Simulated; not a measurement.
# CuCO3: which magnetic order is lowest

Does CuCO3 prefer parallel or opposed moments?

Main program and level: unnamed code; PBEsol; plane-wave spin-polarised DFT, collinear, default PAW files, self-consistent single point.

**1. Starting point**

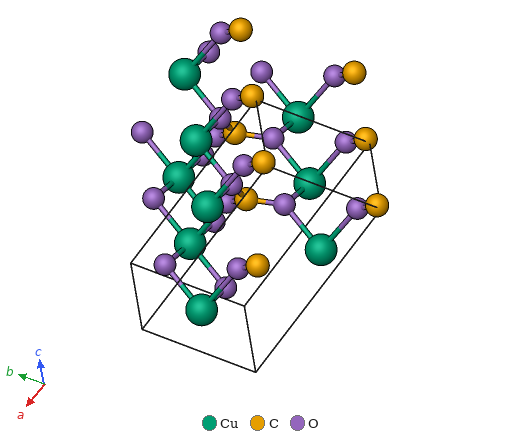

Start, viewed from a free direction; copper teal, carbon orange, oxygen purple. 1×1×3 cells are drawn. This picture shows the conventional cell, with its axes. Some periodic images of atoms are drawn too.

**2. Order 1, typed as ferro +**

The first start has every moment pointing the same way.

File input.yaml:

```yaml
crystal:
  lattice:
    - [3.966388, -2.410504, 0.0]
    - [3.966388, 2.410504, 0.0]
    - [-0.483072, 0.0, 3.053562]
  atoms:
    - { symbol: Cu, position: [0.436546, 0.436546, 0.462106], spin: 1.0 }
    - { symbol: C, position: [0.021464, 0.021464, 0.110588] }
    - { symbol: O, position: [0.70691, 0.171647, 0.977615] }
    - { symbol: O, position: [0.171647, 0.70691, 0.977615] }
    - { symbol: O, position: [0.153434, 0.153434, 0.387078] }
magnetization:
  spin_polarized: true
kpoints:
  mp_grid: { grid: [8, 8, 10] }
hamiltonian:
  xc: pbesol
scf:
  occupations: { method: fermi_dirac, width: 0.1 }
  lower_state_search: "off"
checkpoint:
  write: ground.run
  compress: false
  write_wavefunctions: false
  write_every: 100000
output:
  write_density: true
  write_potential: true
  elf: true
  volumetric_format: npy
```

Started as:

```bash
$ dft run input.yaml --threads 4 --pin off --max-ram 8192MiB --backend cpu --events-out ev --progress --plain --runs-dir out
```

Numbers of over 12 decimals in the logs are rounded to 6 here.

The program printed:

```text
Engine: dft, x86_64-unknown-linux-gnu
Pseudopotentials: kind: paw
Pseudopotential: Cu, paw, valence charge 19, recommended cutoff 420 eV (normal), Cu.paw
Pseudopotential: C, paw, valence charge 4, recommended cutoff 420 eV (normal), C.paw
Pseudopotential: O, paw, valence charge 6, recommended cutoff 420 eV (normal), O.paw
Functional definition: PBEsol
  exchange = pbesol_x
  correlation = pbesol_c
Crystal: 5 atoms, lattice volume = 58.390 Å³
Basis set: ecut = 420 eV, 1133 PW (Γ)
Bands: 26, of which v1, the nominal top of the filled ones, is band 21 counted from 1 (20 counted from 0)
Symmetry: 2 space group operations
Space group: Cm (ITA 8), of the structure as read, at distance tolerance 3.9e-5 Å
Magnetic group: BNS 8.32 (UNI 39), of the structure as read, at distance tolerance 3.9e-5 Å
k-points: 186 of 640 (time reversal used)
Non-local potential: Cu, projectors of the file, l = 0: 3, l = 1: 2, l = 2: 3, l = 3: 1
Non-local potential: C, projectors of the file, l = 0: 2, l = 1: 2, l = 2: 1
Non-local potential: O, projectors of the file, l = 0: 2, l = 1: 2, l = 2: 1
PAW form: soft (Blöchl's): semilocal exchange-correlation on the pseudo side does not see the compensation charge
PAW frozen core: Cu, regenerated for the run's functional, and the local potential with it (the file was generated under x = pbe(κ = 0.804, μ = 0.219515), c = pbe(β = 0.066725))
PAW frozen core: C, regenerated for the run's functional, and the local potential with it (the file was generated under x = pbe(κ = 0.804, μ = 0.219515), c = pbe(β = 0.066725))
PAW frozen core: O, regenerated for the run's functional, and the local potential with it (the file was generated under x = pbe(κ = 0.804, μ = 0.219515), c = pbe(β = 0.066725))
PAW one-centre angular grid: Cu, 590 points (default); XC on 64 Gauss nodes
PAW one-centre angular grid: C, 110 points (default); XC on 64 Gauss nodes
PAW one-centre angular grid: O, 110 points (default); XC on 64 Gauss nodes
Initial density: superposition of atomic densities (chi_scale 0.1, normalization cell, long waves kept (reshape's long-wave potential 0.08 eV rms))
Starting moments: Σ|m| = 1 μB on 1 of 5 sites
Initial wavefunctions: pseudopotential atomic-orbital guess
Functional: x = pbesol(κ = 0.804, μ = 0.123457), c = pbesol(β = 0.046)
SCF iter   1: F=—  HF=-8516.914839 eV  |F-HF|=—  |Δ(HF+E_count)|=         —  Δρ=1.33e-1 (↑3.34e-2 ↓1.33e-1)  dr2=1.20e1  dr2_m=1.96e0  M=0.126 μB ∫|m|=0.152 μB  β_m=0.30  ethr=3.10e-3  ⟨swp⟩=5.7  Hψ=41596  notcnv=0
preconditioner: auto → none  [metal: Δε(μ)=0.002 eV  Ē_g=15.198 eV  σ=0.100 eV  W_gap=0.01  n_scr=14 (ndim 8)  ℏωp=27.9 eV  f_vac=0.165  D(μ)=3.64/eV (n_scr^D=40)  sad-step TF]
SCF iter   2: F=—  HF=-8515.261147 eV  |F-HF|=—  |Δ(HF+E_count)|=    1.65e0  Δρ=4.66e-2 (↑4.66e-2 ↓4.07e-2)  dr2=1.74e0  dr2_m=3.98e-1  M=0.388 μB ∫|m|=0.410 μB  β_m=0.30  ethr=3.10e-3  ⟨swp⟩=3.0  Hψ=22842  notcnv=0  defer=372
SCF iter   3: F=—  HF=-8514.810305 eV  |F-HF|=—  |Δ(HF+E_count)|=   4.51e-1  Δρ=3.12e-2 (↑2.55e-2 ↓3.12e-2)  dr2=4.45e-1  dr2_m=2.24e-1  M=0.391 μB ∫|m|=0.409 μB  β_m=0.30  ethr=3.10e-3  ⟨swp⟩=2.1  Hψ=17989  notcnv=0  defer=372
SCF iter   4: F=—  HF=-8514.811056 eV  |F-HF|=—  |Δ(HF+E_count)|=   7.51e-4  Δρ=1.87e-2 (↑1.87e-2 ↓1.45e-2)  dr2=9.77e-2  dr2_m=7.15e-2  M=0.435 μB ∫|m|=0.451 μB  β_m=0.30  ethr=1.08e-3  ⟨swp⟩=2.1  Hψ=13047  notcnv=0  defer=372
SCF iter   5: F=—  HF=-8514.903866 eV  |F-HF|=—  |Δ(HF+E_count)|=   9.28e-2  Δρ=1.07e-2 (↑1.07e-2 ↓5.14e-3)  dr2=5.13e-2  dr2_m=1.86e-2  M=0.485 μB ∫|m|=0.499 μB  β_m=1.00  ethr=2.38e-4  ⟨swp⟩=2.1  Hψ=20368  notcnv=0  defer=371
SCF iter   6: F=—  HF=-8514.924542 eV  |F-HF|=—  |Δ(HF+E_count)|=   2.07e-2  Δρ=5.00e-3 (↑2.96e-3 ↓5.00e-3)  dr2=2.47e-2  dr2_m=1.17e-3  M=0.516 μB ∫|m|=0.537 μB  β_m=1.00  ethr=1.25e-4  ⟨swp⟩=1.0  Hψ=9378  notcnv=0  defer=371
SCF iter   7: F=—  HF=-8514.928499 eV  |F-HF|=—  |Δ(HF+E_count)|=   3.96e-3  Δρ=2.33e-3 (↑1.17e-3 ↓2.33e-3)  dr2=4.66e-3  dr2_m=3.97e-4  M=0.537 μB ∫|m|=0.560 μB  β_m=1.00  ethr=6.03e-5  ⟨swp⟩=1.1  Hψ=9320  notcnv=0  defer=371
SCF iter   8: F=—  HF=-8514.929193 eV  |F-HF|=—  |Δ(HF+E_count)|=   6.94e-4  Δρ=8.78e-4 (↑8.78e-4 ↓7.61e-4)  dr2=5.81e-4  dr2_m=1.04e-4  M=0.550 μB ∫|m|=0.574 μB  β_m=1.00  ethr=1.14e-5  ⟨swp⟩=2.4  Hψ=14492  notcnv=0  defer=371
SCF iter   9: F=—  HF=-8514.930480 eV  |F-HF|=—  |Δ(HF+E_count)|=   1.29e-3  Δρ=9.98e-4 (↑9.01e-4 ↓9.98e-4)  dr2=1.03e-4  dr2_m=4.56e-4  M=0.568 μB ∫|m|=0.592 μB  β_m=1.00  ethr=1.42e-6  ⟨swp⟩=2.1  Hψ=14153  notcnv=0  defer=371
SCF iter  10: F=—  HF=-8514.931167 eV  |F-HF|=—  |Δ(HF+E_count)|=   6.87e-4  Δρ=7.28e-4 (↑7.28e-4 ↓6.08e-4)  dr2=2.27e-5  dr2_m=2.30e-4  M=0.582 μB ∫|m|=0.607 μB  β_m=1.00  ethr=2.52e-7  ⟨swp⟩=2.0  Hψ=16974  notcnv=0  defer=371
[...]
spin-set hold released at iteration 14 (site moments contracting): the magnetisation degrees of freedom join the quasi-Newton model from the next iteration; the mixer history was flushed
[...]
SCF iter  17: F=—  HF=-8514.934900 eV  |F-HF|=—  |Δ(HF+E_count)|=   1.01e-3  Δρ=3.23e-3 (↑8.55e-4 ↓3.23e-3)  dr2=3.73e-3  dr2_m=1.85e-3  M=0.681 μB ∫|m|=0.710 μB  β_m=0.11  ethr=1.69e-8  ⟨swp⟩=3.0  Hψ=22024  notcnv=0  defer=372  recentre
SCF iter  18: F=—  HF=-8514.933801 eV  |F-HF|=—  |Δ(HF+E_count)|=   1.10e-3  Δρ=5.53e-4 (↑5.53e-4 ↓3.48e-4)  dr2=9.31e-5  dr2_m=9.09e-5  M=0.659 μB ∫|m|=0.688 μB  β_m=0.13  ethr=1.69e-8  ⟨swp⟩=3.1  Hψ=22884  notcnv=0  defer=372
SCF iter  19: F=—  HF=-8514.934423 eV  |F-HF|=—  |Δ(HF+E_count)|=   6.21e-4  Δρ=2.31e-4 (↑2.31e-4 ↓2.19e-4)  dr2=4.87e-5  dr2_m=1.45e-5  M=0.685 μB ∫|m|=0.715 μB  β_m=0.33  ethr=1.69e-8  ⟨swp⟩=3.1  Hψ=22314  notcnv=0  defer=372
SCF iter  20: F=—  HF=-8514.935069 eV  |F-HF|=—  |Δ(HF+E_count)|=   6.46e-4  Δρ=3.68e-4 (↑3.68e-4 ↓3.29e-4)  dr2=2.15e-6  dr2_m=6.44e-5  M=0.751 μB ∫|m|=0.786 μB  β_m=0.38  ethr=1.69e-8  ⟨swp⟩=3.2  Hψ=23137  notcnv=0  defer=372
SCF iter  21: F=—  HF=-8514.935097 eV  |F-HF|=—  |Δ(HF+E_count)|=   2.78e-5  Δρ=8.41e-5 (↑6.19e-5 ↓8.41e-5)  dr2=7.90e-7  dr2_m=2.65e-6  M=0.739 μB ∫|m|=0.774 μB  β_m=0.67  ethr=5.25e-9  ⟨swp⟩=3.1  Hψ=20087  notcnv=0  defer=372
SCF iter  22: F=—  HF=-8514.935098 eV  |F-HF|=—  |Δ(HF+E_count)|=   1.44e-6  Δρ=3.99e-5 (↑3.69e-5 ↓3.99e-5)  dr2=5.77e-7  dr2_m=5.99e-7  M=0.740 μB ∫|m|=0.775 μB  β_m=0.84  ethr=1.93e-9  ⟨swp⟩=2.0  Hψ=15794  notcnv=0  defer=372
SCF iter  23: F=—  HF=-8514.935098 eV  |F-HF|=—  |Δ(HF+E_count)|=   1.32e-7  Δρ=3.79e-5 (↑3.79e-5 ↓3.53e-5)  dr2=7.16e-7  dr2_m=5.30e-7  M=0.741 μB ∫|m|=0.776 μB  β_m=0.63  ethr=1.41e-9  ⟨swp⟩=2.4  Hψ=17357  notcnv=0  defer=372
iter 24 did not close the SCF: its close was put off for a magnetic moment that had not settled (scf_convergence_deferred on its scf_iter line)
SCF iter  24: F=-8514.935098 eV  HF=-8514.935098 eV  |F-HF|=5.91e-9  |Δ(HF+E_count)|=   8.07e-8  Δρ=6.58e-6 (↑6.58e-6 ↓3.00e-6)  dr2=8.05e-9  dr2_m=1.12e-8  M=0.740 μB ∫|m|=0.775 μB  β_m=0.64  ethr=2.44e-10  ⟨swp⟩=7.6  Hψ=35313  notcnv=0
SCF iter  25: F=-8514.935098 eV  HF=-8514.935098 eV  |F-HF|=8.73e-11  |Δ(HF+E_count)|=   5.61e-9  Δρ=1.21e-6 (↑1.21e-6 ↓1.20e-6)  dr2=3.67e-10  dr2_m=6.81e-10  M=0.740 μB ∫|m|=0.775 μB  ethr=1.96e-11  ⟨swp⟩=1.0  Hψ=28219  notcnv=0
SCF 1 converged in 25 iterations: F = -8514.935098 eV  dr2 = 3.67e-10
  greatest PAW one-centre occupation: 1.000 electrons in one spin orbital (limit 2), on the Cu atom at site 0 (counted from 0), in its partial waves of l = 0
SCF converged after 25 iterations
Magnetization: 0.7400 μB (20.8700 up, 20.1300 down)
Absolute magnetization: 0.7722 μB (∫|ρ↑−ρ↓|, with the PAW one-centre terms)
Spin contamination: 0.0075 ħ² per cell (⟨S²⟩ above its minimum at these occupations)
Per-site moments (μB) at R_I (Å): [(0.470937, 0.816588), (9.083379584156932e-5, 0.513056), (0.076632, 0.548059), (0.076632, 0.548059), (0.025974, 0.513056)]
Free energy (F): -8514.935098 eV
Harris-Foulkes:  -8514.935098 eV  (|F-HF|=8.73e-11)
Internal energy: -8514.874135 eV  (E = F + TS)
E sigma→0 (E₀):  -8514.904617 eV
Entropy (-TS):   -0.060963 eV (-12.193 meV/atom)
Fermi energy:    4.697271 eV
--- Per-component energies (eV) ---
  E_band       = -666.655621
  E_kinetic    = 907.681209
  E_local      = -7394.502214  (includes V_loc(G=0)·N_el)
  E_nonlocal   = 569.245987
  E_hartree    = 3132.585974
  E_xc         = -349.026208
  E_vxc        = -446.804560  (∫ρ·V_xc dr)
  E_paw        = -2181.545476  (= ΣΔE_a)
  E_vpaw       = -567.454828  (= ΣTr[D̂ρ^β])
  E_aug_tail   = 0.007682  (compensation charges beyond the density's cutoff)
  E_ewald      = -3199.654255
  E_core_change = 0.333166  (= ΣΔE_core)
  E_smearing   = -0.060963  (= −TS)
  E_closure    = -0.000000  (closes the sum)
  Σ components = -8514.935098   (vs F -8514.935098, Δ=0.00e0)
--- Band table (eV; the first three rows and the last of 372) ---
  k-point 0 ↑: bands = [... 17 lower, 3.4979, 3.5780, 4.1975, 4.9070, 8.5324, 9.0544, 12.3595, 15.0083, ... 1 higher]
  k-point 1 ↑: bands = [... 17 lower, 3.4819, 3.5377, 4.1416, 4.8116, 8.5837, 9.4297, 12.5152, 15.3012, ... 1 higher]
  k-point 2 ↑: bands = [... 17 lower, 3.4176, 3.4571, 3.9951, 4.6259, 8.9120, 10.1723, 12.9505, 15.1254, ... 1 higher]
  k-point 185 ↓: bands = [... 17 lower, 3.7976, 3.9935, 4.4305, 5.2705, 8.4457, 11.8007, 13.4816, 14.9315, ... 1 higher]
```

Run time: 29 s. Hardware: 4 threads of Intel Xeon 6975P-C (Granite Rapids), shared host; peak memory 0.87 GiB; 93 s of CPU time.

Reading the cycles: dr2 is the Hartree energy of the density residual (eV), the measure of convergence; HF is the Harris–Foulkes estimate of the energy, which meets the free energy F at convergence.

Site moment by atom:

| atom | site moment (μB) |
| --- | --- |
| Cu1 | 0.471 |
| C2 | 0.000 |
| O3 | 0.077 |
| O4 | 0.077 |
| O5 | 0.026 |

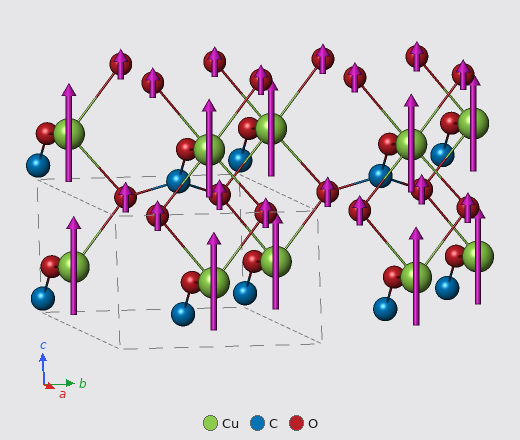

Site moment as arrows, the longest 0.471 μB. Up and down stand for the sign. Arrows give size and sign along the axis of quantisation, drawn up and down the page. Each arrow also spans its atom, so small moments look longer than they are. 1×2×2 conventional cells are drawn. Some periodic images of atoms are drawn too.

The run ends ferromagnetic, with moments up to 0.471 μB.

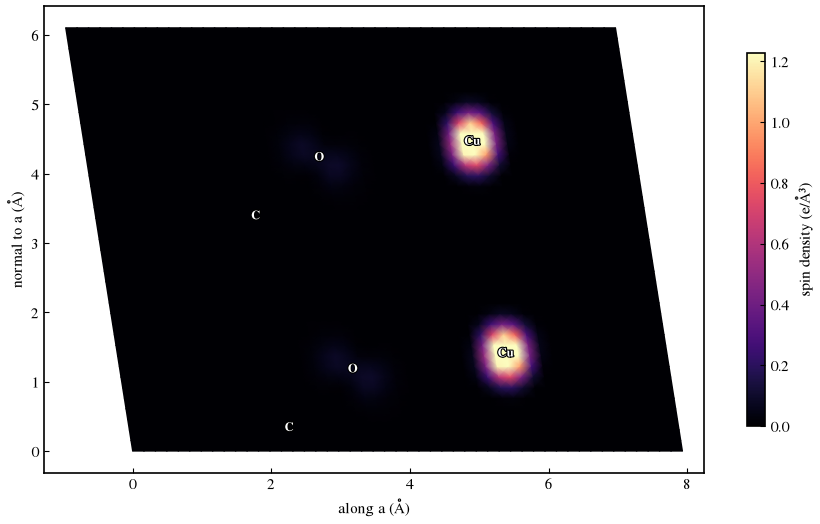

Spin density in the ac plane of the conventional cell at fractional y = 0.000, with atoms of Cu and C and O within 0.2 Å of it. The map starts off the cell's origin, so that atoms lie inside it.

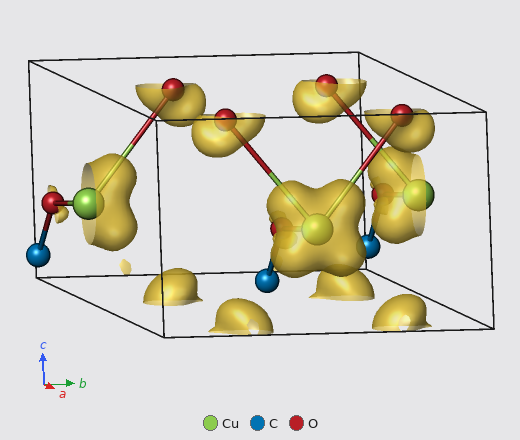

Surface of spin density = 0.079 e/Å³, which holds about 70 % of the integral of its size.

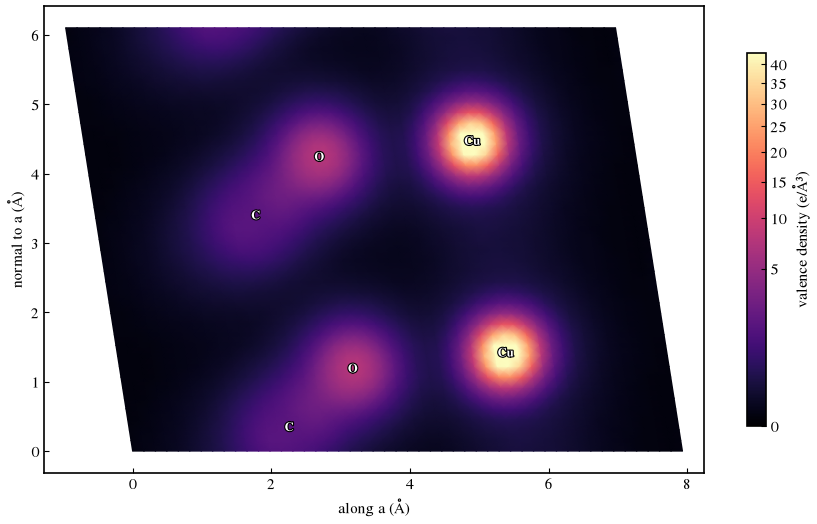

Valence density in the ac plane of the conventional cell at fractional y = 0.000, with atoms of Cu and C and O within 0.2 Å of it. It is the smooth field of the valence electrons, not physical close to the nuclei. The map starts off the cell's origin, so that atoms lie inside it. The colour scale is stretched toward low values.

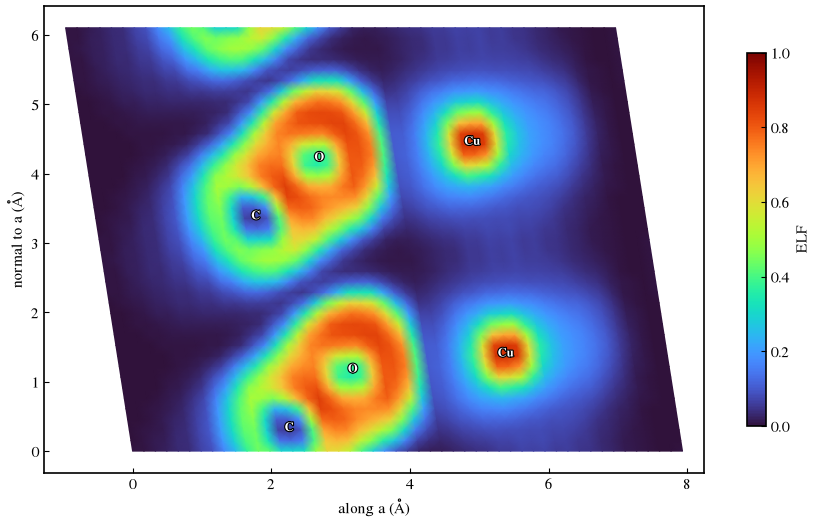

ELF in the ac plane of the conventional cell at fractional y = 0.000, with atoms of Cu and C and O within 0.2 Å of it. It is the smooth field of the valence electrons, not physical close to the nuclei. The map starts off the cell's origin, so that atoms lie inside it.

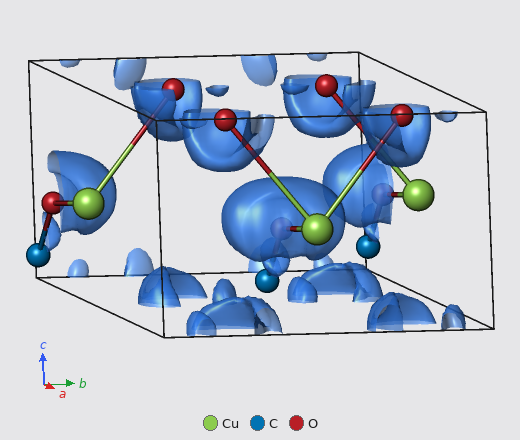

Surface of ELF = 0.8.

**3. Run 2 (antiferro q=(0,0,1/2) +−)**

Wavevectors q are in fractions of the reciprocal vectors of the first cell as typed.

Opposed moments come next; the k mesh has the same density, so that energies compare.

The cell is doubled to 10 atoms to hold this order.

input.yaml, the sections that differ from step 2:

```yaml
crystal:
  lattice:
    - [3.966388, -2.410504, 0.0]
    - [3.966388, 2.410504, 0.0]
    - [-0.966144, 0.0, 6.107124]
  atoms:
    - { symbol: Cu, position: [0.436546, 0.436546, 0.231053], spin: 1.0 }
    - { symbol: Cu, position: [0.436546, 0.436546, 0.731053], spin: -1.0 }
    - { symbol: C, position: [0.021464, 0.021464, 0.055294] }
    - { symbol: C, position: [0.021464, 0.021464, 0.555294] }
    - { symbol: O, position: [0.70691, 0.171647, 0.4888075] }
    - { symbol: O, position: [0.70691, 0.171647, 0.9888075] }
    - { symbol: O, position: [0.171647, 0.70691, 0.4888075] }
    - { symbol: O, position: [0.171647, 0.70691, 0.9888075] }
    - { symbol: O, position: [0.153434, 0.153434, 0.193539] }
    - { symbol: O, position: [0.153434, 0.153434, 0.693539] }
kpoints:
  mp_grid: { grid: [8, 8, 5] }
# magnetization, hamiltonian, scf, checkpoint: as in step 2
# output: removed
```

The program printed:

```text
[...]
Crystal: 10 atoms, lattice volume = 116.780 Å³
Basis set: ecut = 420 eV, 2261 PW (Γ)
Bands: 52, of which v1, the nominal top of the filled ones, is band 41 counted from 1 (40 counted from 0)
Symmetry: 2 space group operations
[...]
k-points: 93 of 320 (time reversal used)
[...]
Starting moments: Σ|m| = 2 μB on 2 of 10 sites
Starting magnetic order: antiferromagnet; a translation exchanges its spin sublattices: spin-degenerate at every k-point
[...]
the translation (0, 0, 0.5) carries every atom to within crystal.symmetry.tolerance of an atom of its element with the starting moment reversed, but both spin channels are solved: the dense FFT box has an odd point count along it
SCF iter   1: F=—  HF=-17033.828407 eV  |F-HF|=—  |Δ(HF+E_count)|=         —  Δρ=9.70e-2 (↑9.70e-2 ↓9.70e-2)  dr2=2.40e1  dr2_m=3.97e0  M=0.000 μB ∫|m|=0.230 μB  β_m=0.30  ethr=3.10e-3  ⟨swp⟩=6.0  Hψ=37575  notcnv=0  defer=300
[...]
SCF iter  32: F=-17029.859644 eV  HF=-17029.859644 eV  |F-HF|=4.86e-9  |Δ(HF+E_count)|=  1.16e-10  Δρ=1.78e-6 (↑1.78e-6 ↓1.55e-6)  dr2=5.81e-9  dr2_m=1.57e-9  M=0.000 μB ∫|m|=1.259 μB  ethr=1.84e-11  ⟨swp⟩=1.0  Hψ=24118  notcnv=0
SCF 1 converged in 32 iterations: F = -17029.859644 eV  dr2 = 5.81e-9
[...]
SCF converged after 32 iterations
Magnetization: 0.0001 μB (41.0000 up, 41.0000 down)
Absolute magnetization: 1.2548 μB (∫|ρ↑−ρ↓|, with the PAW one-centre terms)
[...]
Per-site moments (μB) at R_I (Å): [(0.451050, 0.816588), (-0.451017, 0.816588), (-0.00191377, 0.513056), (0.00191332, 0.513056), (-0.027570, 0.548059), (0.027579, 0.548059), (-0.027570, 0.548059), (0.027579, 0.548059), (-0.00611583, 0.513056), (0.0061187, 0.513056)]
Free energy (F): -17029.859644 eV
[...]
Internal energy: -17029.724217 eV  (E = F + TS)
E sigma→0 (E₀):  -17029.791930 eV
Entropy (-TS):   -0.135427 eV (-13.543 meV/atom)
Fermi energy:    4.684706 eV
[...]
```

Wall time 51 s (4 threads); peak memory 1.1 GiB; 3.3 min of CPU time.

Site moment by atom:

| atom | site moment (μB) |
| --- | --- |
| Cu1 | 0.451 |
| Cu2 | -0.451 |
| C3 | -0.002 |
| C4 | 0.002 |
| O5 | -0.028 |
| O6 | 0.028 |
| O7 | -0.028 |
| O8 | 0.028 |
| O9 | -0.006 |
| O10 | 0.006 |

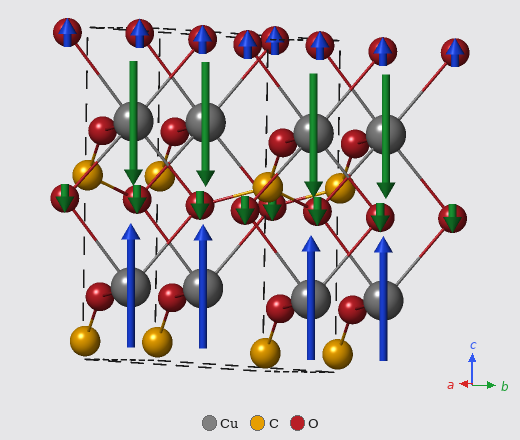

Site moment as arrows, the longest 0.451 μB. Up and down stand for the sign. Arrows give size and sign along the axis of quantisation, drawn up and down the page. Each arrow also spans its atom, so small moments look longer than they are. The two directions have two colours. 2×2×1 cells are drawn.

The run ends antiferromagnetic, with moments up to 0.451 μB, 1.06 meV an atom above the first run in free energy.

[end of part 1 of 2]

[Logs and program files are shortened in this print: banners, set-up blocks, solver, clock and traceback lines can be left out without a mark of their own.]

[Logs are printed without paths, hosts, clocks, repeated set-up lines and the standing remarks that a program may print on its own settings, such as how far it seeks lower states.]

[Hosts, paths, dates, database ids (printed as entryN), source tags and the programs' standing remarks are cut or masked in the printed files.]

[Where a cell is said to come from a database of computed structures, the database is the Materials Project.]
